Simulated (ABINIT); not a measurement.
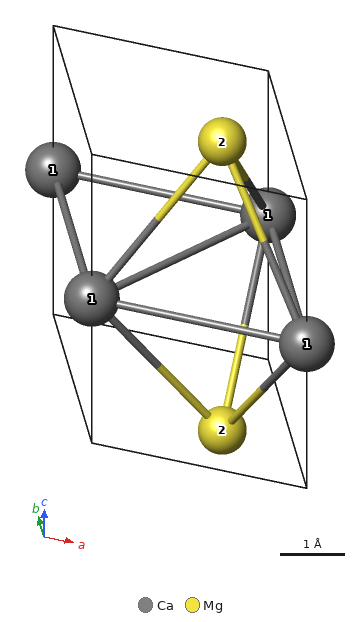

**Figure 1.** The structure (ball-and-stick view of the cell of the calculation, seen at an oblique angle; atoms are numbered from 1 in the order of the input). An atom can appear more than once, as a periodic image.

# Positron calculation, with input and output: CaMg (part 1 of 2)

- system: CaMg (P-6m2, 2 atoms in the cell)
- method: Kohn-Sham DFT of a periodic cell, PBEsol, JTH PAW PBE v2.0, no spin polarisation (ABINIT 10.8.3)

The structure derives from a Materials Project entry. The geometry was changed: volume scaled by 0.96.

### The input
```
# Datasets
ndtset 2

# Pseudopotentials
pp_dirpath "./"
pseudos "Ca.GGA_PBE-JTH.xml, Mg.GGA_PBE-JTH.xml"

# Structure
structure "poscar:POSCAR"
natom 2
chkprim 0
chksymtnons 0
tolsym 1.0e-6

# Plane-wave basis
ecut 19.0
pawecutdg 38.0

# Exchange and correlation
ixc -116133

# SCF cycle
nstep 80

# Output
iomode 3
prteig 0
prtebands 0
prtwf 0

# Dataset 1: electrons
kptopt1 1
ngkpt1 6 6 4
nshiftk1 1
shiftk1 0.0 0.0 0.0
nband1 14
occopt1 3
tsmear1 0.136 eV
tolvrs1 1.0e-10
prtden1 1

# Dataset 2: positron in the electrons' density
positron2 1
ixcpositron2 11
getden2 1
kptopt2 0
nkpt2 1
kpt2 0.0 0.0 0.0
nband2 1
occopt2 2
occ2 1.0
posocc2 1.0
toldfe2 1.0e-7
nline2 10
nnsclo2 2
optforces2 0
optstress2 0
prtden2 0
```

### File POSCAR
```
CaMg
1.0
    3.6185432971      0.0000000000      0.0000000000
   -1.8092716486      3.1337504200      0.0000000000
    0.0000000000      0.0000000000      5.5463116852
Ca Mg
1 1
Direct
    0.0000000000      0.0000000000      0.5000000000  Ca
    0.6666666667      0.3333333333      0.0000000000  Mg
```

Run on 1 thread of Arm Neoverse V2, 24 GiB of memory available, shared host.

Launch command:
```bash
abinit run.abi > log 2>&1
```

### Output
```
.Version 10.8.3 of ABINIT
 DATASET    1 : space group P-6 m 2 (#187); Bravais hP (primitive hexag.)
================================================================================
 Values of the parameters that define the memory need for DATASET  1.
     intxc =       0    ionmov =       0      iscf =      17    lmnmax =      18
     lnmax =       6     mgfft =      45  mpssoang =       3    mqgrid =    3001
     natom =       2  nloc_mem =       2    nspden =       1   nspinor =       1
    nsppol =       1      nsym =      12    n1xccc =       1    ntypat =       2
    occopt =       3   xclevel =       2
       mpw =        1691          nfft =       40500          nkpt =          21
 PAW method is used; the additional fine FFT grid is defined by:
   mgfftf=        60    nfftf =     96000
================================================================================
================================================================================

 DATASET    2 : space group P-6 m 2 (#187); Bravais hP (primitive hexag.)
================================================================================
 Values of the parameters that define the memory need for DATASET  2.
     intxc =       0    ionmov =       0      iscf =      17    lmnmax =      18
     lnmax =       6     mgfft =      45  mpssoang =       3    mqgrid =    3001
     natom =       2  nloc_mem =       2    nspden =       1   nspinor =       1
    nsppol =       1      nsym =      12    n1xccc =       1    ntypat =       2
    occopt =       2   xclevel =       2
       mpw =         851          nfft =       40500          nkpt =           1
 PAW method is used; the additional fine FFT grid is defined by:
   mgfftf=        60    nfftf =     96000
================================================================================
================================================================================

--------------------------------------------------------------------------------
------------- Echo of variables that govern the present computation ------------
--------------------------------------------------------------------------------
 -outvars: echo values of preprocessed input variables --------
            acell      1.0000000000E+00  1.0000000000E+00  1.0000000000E+00 Bohr
              amu      4.00780000E+01  2.43050000E+01
          chkprim           0
      chksymtnons           0
             ecut      1.90000000E+01 Hartree
           getden1          0
           getden2          1
              ixc     -116133
      ixcpositron1          1
      ixcpositron2         11
           jdtset        1    2
           kptopt1          1
           kptopt2          0
         kptrlatt        6    0    0      0    6    0      0    0    4
          kptrlen1     4.10283348E+01
          kptrlen2     3.00000000E+01
            natom           2
            nband1         14
            nband2          1
           ndtset           2
            ngfft          30      30      45
          ngfftdg          40      40      60
             nkpt1         21
             nkpt2          1
            nline1          4
            nline2         10
           nnsclo1          0
           nnsclo2          2
            nstep          80
             nsym          12
           ntypat           2
           occopt1          3
           occopt2          2
        optforces1          2
        optforces2          0
        optstress1          1
        optstress2          0
        pawecutdg      3.80000000E+01 Hartree
         positron1          0
         positron2          1
           prtden1          1
           prtden2          0
        prtebands           0
           prteig           0
            prtwf           0
            rprim      6.8380558063E+00  0.0000000000E+00  0.0000000000E+00
                      -3.4190279032E+00  5.9219300407E+00  0.0000000000E+00
                       0.0000000000E+00  0.0000000000E+00  1.0481010094E+01
           shiftk1     0.00000000E+00  0.00000000E+00  0.00000000E+00
           shiftk2     5.00000000E-01  5.00000000E-01  5.00000000E-01
          spgroup         187
           toldfe1     0.00000000E+00 Hartree
           toldfe2     1.00000000E-07 Hartree
           tolsym      1.00000000E-06
           tolvrs1     1.00000000E-10
           tolvrs2     0.00000000E+00
           tsmear1     4.99790782E-03 Hartree
           tsmear2     1.00000000E-02 Hartree
            typat      1  2
           useylm           1
           xangst      0.0000000000E+00  0.0000000000E+00  2.7731558426E+00
                       1.8092716485E+00  1.0445834733E+00  0.0000000000E+00
            xcart      0.0000000000E+00  0.0000000000E+00  5.2405050470E+00
                       3.4190279031E+00  1.9739766802E+00  0.0000000000E+00
             xred      0.0000000000E+00  0.0000000000E+00  5.0000000000E-01
                       6.6666666667E-01  3.3333333333E-01  0.0000000000E+00
            znucl       20.00000   12.00000

================================================================================

 chkinp: Checking input parameters for consistency, jdtset=   1.

 chkinp: Checking input parameters for consistency, jdtset=   2.

================================================================================
== DATASET  1 ==================================================================

--- !DatasetInfo
iteration_state: {dtset: 1, }
dimensions: {natom: 2, nkpt: 21, mband: 14, nsppol: 1, nspinor: 1, nspden: 1, mpw: 1691, }
cutoff_energies: {ecut:  19.0, pawecutdg:  38.0, }
electrons: {nelect:   2.00000000E+01, charge:   0.00000000E+00, occopt:   3.00000000E+00, tsmear:   4.99790782E-03, }
meta: {optdriver: 0, ionmov: 0, optcell: 0, iscf: 17, paral_kgb: 0, }
...

 Real(R)+Recip(G) space primitive vectors, cartesian coordinates (Bohr,Bohr^-1):
 R(1)=  6.8380558  0.0000000  0.0000000  G(1)=  0.1462404  0.0844319  0.0000000
 R(2)= -3.4190279  5.9219300  0.0000000  G(2)=  0.0000000  0.1688639  0.0000000
 R(3)=  0.0000000  0.0000000 10.4810101  G(3)=  0.0000000  0.0000000  0.0954107
 Unit cell volume ucvol=  4.2442314E+02 bohr^3
 Angles (23,13,12)=  9.00000000E+01  9.00000000E+01  1.20000000E+02 degrees

 Coarse grid specifications (used for wave-functions):

 getcut: wavevector=  0.0000  0.0000  0.0000  ngfft=  30  30  45
         ecut(hartree)=     19.000   => boxcut(ratio)=   2.13948

 Fine grid specifications (used for densities):

 getcut: wavevector=  0.0000  0.0000  0.0000  ngfft=  40  40  60
         ecut(hartree)=     38.000   => boxcut(ratio)=   2.06296

--- Pseudopotential description ------------------------------------------------
- pspini: atom type   1  psp file is ./Ca.GGA_PBE-JTH.xml
 Pseudopotential format is: paw10
 basis_size (lnmax)=  6 (lmn_size= 18), orbitals=   0   0   1   1   2   2
 Spheres core radius: rc_sph= 1.91415326
 Shapefunction is SIN type: shapef(r)=[sin(pi*r/rshp)/(pi*r/rshp)]**2
 Radius for shape functions =  1.70813664
 Compensation charge density is not taken into account in XC energy/potential

- pspini: atom type   2  psp file is ./Mg.GGA_PBE-JTH.xml
 Pseudopotential format is: paw10
 basis_size (lnmax)=  4 (lmn_size=  8), orbitals=   0   0   1   1
 Spheres core radius: rc_sph= 1.90157919
 Shapefunction is SIN type: shapef(r)=[sin(pi*r/rshp)/(pi*r/rshp)]**2
 Radius for shape functions =  1.70710089
 Compensation charge density is not taken into account in XC energy/potential

   5.56493664E+02                                ecore*ucvol(ha*bohr**3)
--------------------------------------------------------------------------------

================================================================================

--- !BeginCycle
iteration_state: {dtset: 1, }
solver: {iscf: 17, nstep: 80, nline: 4, wfoptalg: 10, }
tolerances: {tolvrs: 1.00E-10, }
...

     iter   Etot(hartree)      deltaE(h)  residm     nres2
 ETOT  1  -99.861494903925    -9.986E+01 4.919E+00 1.377E+00
 ETOT  2  -100.42873922721    -5.672E-01 2.888E-02 4.667E-01
 ETOT  3  -100.42650239137     2.237E-03 5.172E-03 1.039E-01
 ETOT  4  -100.42620637892     2.960E-04 3.231E-03 6.111E-03
 ETOT  5  -100.42620081961     5.559E-06 1.608E-03 4.755E-04
 ETOT  6  -100.42619981746     1.002E-06 1.021E-03 2.700E-05
 ETOT  7  -100.42619979604     2.142E-08 1.125E-03 3.438E-07
 ETOT  8  -100.42619979812    -2.087E-09 7.657E-04 6.741E-08
 ETOT  9  -100.42619979803     9.399E-11 6.923E-04 8.449E-09
 ETOT 10  -100.42619979799     4.356E-11 4.187E-04 1.720E-10
 ETOT 11  -100.42619979799    -1.137E-13 3.156E-04 6.677E-12

 At SCF step   11       nres2   =  6.68E-12 < tolvrs=  1.00E-10 =>converged.

 Cartesian components of stress tensor (hartree/bohr^3)
  sigma(1 1)= -1.04433623E-05  sigma(3 2)=  0.00000000E+00
  sigma(2 2)= -1.04433624E-05  sigma(3 1)=  0.00000000E+00
  sigma(3 3)=  1.51164501E-05  sigma(2 1)=  4.91242228E-14

--- !ResultsGS
iteration_state: {dtset: 1, }
comment   : Summary of ground state results
lattice_vectors:
- [  6.8380558,   0.0000000,   0.0000000, ]
- [ -3.4190279,   5.9219300,   0.0000000, ]
- [  0.0000000,   0.0000000,  10.4810101, ]
lattice_lengths: [   6.83806,    6.83806,   10.48101, ]
lattice_angles: [ 90.000,  90.000, 120.000, ] # degrees, (23, 13, 12)
lattice_volume:   4.2442314E+02
convergence: {deltae: -1.137E-13, res2:  6.677E-12, residm:  3.156E-04, diffor: null, }
etotal    :  -1.00426200E+02
entropy   :   0.00000000E+00
fermie    :   1.38104841E-01
cartesian_stress_tensor: # hartree/bohr^3
- [ -1.04433623E-05,   4.91242228E-14,   0.00000000E+00, ]
- [  4.91242228E-14,  -1.04433624E-05,   0.00000000E+00, ]
- [  0.00000000E+00,   0.00000000E+00,   1.51164501E-05, ]
pressure_GPa:   5.6589E-02
xred      :
- [  0.0000E+00,   0.0000E+00,   5.0000E-01, Ca]
- [  6.6667E-01,   3.3333E-01,   0.0000E+00, Mg]
cartesian_forces: # hartree/bohr
- [ -1.47665066E-29,   8.52544653E-30,  -0.00000000E+00, ]
- [  1.47665066E-29,  -8.52544653E-30,  -0.00000000E+00, ]
force_length_stats: {min:   1.70508931E-29, max:   1.70508931E-29, mean:   1.70508931E-29, }
...

 Integrated electronic density in atomic spheres:
 ------------------------------------------------
 Atom  Sphere_radius  Integrated_density
    1        1.91415          7.39819906
    2        1.90158          8.20487810

================================================================================

 ----iterations are completed or convergence reached----
```

The ABINIT run behind this (2 atoms in its input) took 14 s on one thread of Arm Neoverse V2. The machine was shared with other jobs, which can slow a run.
